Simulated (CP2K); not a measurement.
# PM6 run of ClNO (nitrosyl chloride)

Aim: the vertical ionisation energy of ClNO (nitrosyl chloride) at PM6, from 2 runs. 

Program for the calculation: CP2K 2026.2.

**Experimental background.**

NIST CCCBDB quotes, for the gas: dipole moment 1.9 D.

The session ends by setting its results against them.

**1. The system as given**

ClNO: 3 atoms, total charge 0, spin state singlet. SMILES: `O=NCl`. The shape is that of a PBE0-D4/def2-TZVP optimisation.

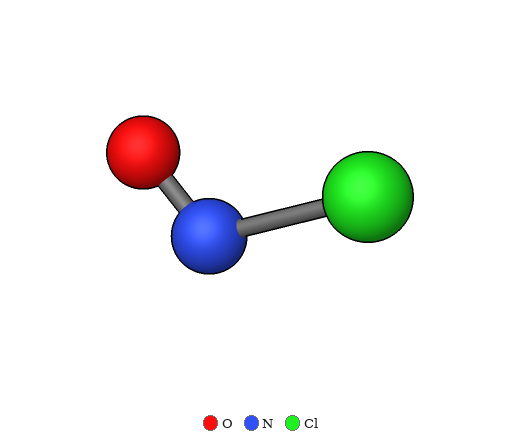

Viewed from a chosen angle; oxygen red, nitrogen blue, chlorine green.

**2. The energy at PM6**

Contents of run.inp:

```
&GLOBAL
  PROJECT run
  RUN_TYPE ENERGY
  PRINT_LEVEL MEDIUM
&END GLOBAL

&FORCE_EVAL
  METHOD QS
  &DFT
    &QS
      METHOD PM6
      EPS_DEFAULT 1.0E-10
      &SE
        &COULOMB
          CUTOFF [angstrom] 50
          RC_RANGE [angstrom] 0
        &END COULOMB
        &EXCHANGE
          CUTOFF [angstrom] 50
          RC_RANGE [angstrom] 0
        &END EXCHANGE
      &END SE
    &END QS
    ! no periodic images
    &POISSON
      PERIODIC NONE
      POISSON_SOLVER ANALYTIC
    &END POISSON
    &SCF
      SCF_GUESS ATOMIC
      EPS_SCF 1.0E-06
      MAX_SCF 150
      ADDED_MOS 4
      &DIAGONALIZATION
        ALGORITHM STANDARD
      &END DIAGONALIZATION
      &MIXING
        METHOD DIRECT_P_MIXING
        ALPHA 0.4
      &END MIXING
    &END SCF
    ! extra output
    &PRINT
      &MOMENTS
        PERIODIC F
        REFERENCE COM
        MAX_MOMENT 1
      &END MOMENTS
      &MO ON
        ENERGIES T
        OCCUPATION_NUMBERS T
        NDIGITS 6
        &EACH
          QS_SCF 0
        &END EACH
        ADD_LAST NUMERIC
      &END MO
      &HIRSHFELD OFF
      &END HIRSHFELD
    &END PRINT
  &END DFT
  ! structure
  &SUBSYS
    &CELL
      ABC 14.1 13.5 13
      PERIODIC NONE
    &END CELL
    &COORD
      UNIT bohr
      O      1.8898773    -0.6393510     0.9710925
      N      0.0983602    -1.1329853    -0.0677278
      Cl    -1.9882375     1.7723741    -0.9033647
    &END COORD
    &TOPOLOGY
      &CENTER_COORDINATES
      &END CENTER_COORDINATES
    &END TOPOLOGY
  &END SUBSYS
&END FORCE_EVAL
```

Run with:

```
$ OMP_NUM_THREADS=1 cp2k.psmp run.inp > run.out
```

Log:

```text
CP2K| version string:                                       CP2K version 2026.2
 CP2K| Input file name                                                   run.inp

 GLOBAL| Basis set file name                                           BASIS_SET
 GLOBAL| Potential file name                                           POTENTIAL
 GLOBAL| Coordinate file name                                      __STD_INPUT__
 GLOBAL| Method name                                                        CP2K
 GLOBAL| Project name                                                        run
 GLOBAL| Run type                                                         ENERGY
 GLOBAL| FFT library                                                       FFTW3
 GLOBAL| Diagonalization library                                       ScaLAPACK
 GLOBAL| Global print level                                               MEDIUM
 GLOBAL| Total number of message passing processes                             1
 GLOBAL| Number of threads for this process                                    1
 GLOBAL| CPU model name                                 Intel(R) Xeon(R) 6975P-C

[... 136 lines left out ...]
  Step     Update method      Time    Convergence         Total energy    Change
[... 19 lines left out ...]
  *** SCF run converged in    17 steps ***
[... 6 lines left out ...]
  Total energy [eV]:                                         -722.62517628049056
[... 2 lines left out ...]
  Heat of formation [kcal/mol]:                                25.43240496051006
[... 21 lines left out ...]
 SE_DIPOLE| Dipole type                                             non-periodic
 SE_DIPOLE| Moment [a.u.]          -0.88238708       0.65098711      -0.41549890
 SE_DIPOLE| Moment [Debye]         -2.24280404       1.65464403      -1.05609275
 SE_DIPOLE| Derivative [a.u.]       0.00000000       0.00000000       0.00000000
[... 34 lines left out ...]
 -------------------------------------------------------------------------------
```

Wall time 0.91 s (1 thread of Intel Xeon 6975P-C (Granite Rapids), shared host); peak memory 0.19 GiB.

**3. The doublet cation, same level**

Contents of job.inp:

```
&global
 project_name job
 run_type ENERGY
 print_level MEDIUM
&end global
&force_eval
 method QUICKSTEP
 &dft
  charge 1
  multiplicity 2
  unrestricted_kohn_sham T
  &qs
   method PM6
   eps_default 1.0E-10
   &se
    &coulomb
     cutoff [angstrom] 50
     rc_range [angstrom] 0
    &end coulomb
    &exchange
     cutoff [angstrom] 50
     rc_range [angstrom] 0
    &end exchange
   &end se
  &end qs
  &poisson
   periodic NONE
   poisson_solver ANALYTIC
  &end poisson
  &scf
   scf_guess ATOMIC
   eps_scf 1.0E-06
   max_scf 150
   added_mos 4
   &diagonalization
    algorithm STANDARD
   &end diagonalization
   &mixing
    method DIRECT_P_MIXING
    alpha 0.4
   &end mixing
  &end scf
  &print
   &moments
    periodic F
    reference COM
    max_moment 1
   &end moments
   &mo ON
    energies T
    occupation_numbers T
    ndigits 6
    &each
     qs_scf 0
    &end each
    add_last NUMERIC
   &end mo
   &hirshfeld OFF
   &end hirshfeld
  &end print
 &end dft
 &subsys
  &cell
   abc 14.1 13.5 13
   periodic NONE
  &end cell
  &coord
   UNIT bohr
   O      1.8898773    -0.6393510     0.9710925
   N      0.0983602    -1.1329853    -0.0677278
   Cl    -1.9882375     1.7723741    -0.9033647
  &end coord
  &topology
   &center_coordinates
   &end center_coordinates
  &end topology
 &end subsys
&end force_eval
```

Run with:

```
$ OMP_NUM_THREADS=1 cp2k.psmp -i job.inp -o job.out
```

Log:

```text
CP2K| version string:                                       CP2K version 2026.2
 CP2K| Input file name                                                   job.inp

 GLOBAL| Basis set file name                                           BASIS_SET
 GLOBAL| Potential file name                                           POTENTIAL
 GLOBAL| Coordinate file name                                      __STD_INPUT__
 GLOBAL| Method name                                                        CP2K
 GLOBAL| Project name                                                        job
 GLOBAL| Run type                                                         ENERGY
 GLOBAL| FFT library                                                       FFTW3
 GLOBAL| Diagonalization library                                       ScaLAPACK
 GLOBAL| Global print level                                               MEDIUM
 GLOBAL| Total number of message passing processes                             1
 GLOBAL| Number of threads for this process                                    1
 GLOBAL| CPU model name                                 Intel(R) Xeon(R) 6975P-C

[... 144 lines left out ...]
  Step     Update method      Time    Convergence         Total energy    Change
[... 40 lines left out ...]
  *** SCF run converged in    38 steps ***
[... 6 lines left out ...]
  Total energy [eV]:                                         -712.02329572512190
[... 2 lines left out ...]
  Heat of formation [kcal/mol]:                               269.91759798618671
[... 33 lines left out ...]
 SE_DIPOLE| Dipole type                                             non-periodic
 SE_DIPOLE| Moment [a.u.]          -0.79175280       0.42640847      -0.38978211
 SE_DIPOLE| Moment [Debye]         -2.01243468       1.08382211      -0.99072720
 SE_DIPOLE| Derivative [a.u.]       0.00000000       0.00000000       0.00000000
[... 34 lines left out ...]
 -------------------------------------------------------------------------------
```

It took 0.91 s on 1 thread of Intel Xeon 6975P-C (Granite Rapids), shared host; peak memory 0.19 GiB.

**4. Summary of results**

At PM6:

```
                                          quantity           value
                        singlet ClNO: total energy    -26.55599 Eh
                       singlet ClNO: dipole moment          2.98 D
                         singlet ClNO: HOMO energy       -10.81 eV
                         singlet ClNO: LUMO energy        -2.13 eV
                       singlet ClNO: HOMO–LUMO gap         8.68 eV
                   singlet ClNO: heat of formation   25.4 kcal/mol
                      doublet cation: total energy    -26.16638 Eh
doublet cation: HOMO energy (highest over α and β)       -17.48 eV
 doublet cation: LUMO energy (lowest over α and β)       -10.39 eV
                 doublet cation: heat of formation  269.9 kcal/mol
vertical ionisation energy (to the doublet cation)       10.602 eV
```

In words: Removing an electron at fixed nuclei costs 10.60 eV (1023 kJ/mol). Experiment gives 1.90 D for the dipole moment (NIST CCCBDB), so the computed value is 1.08 D (57 %) too high.
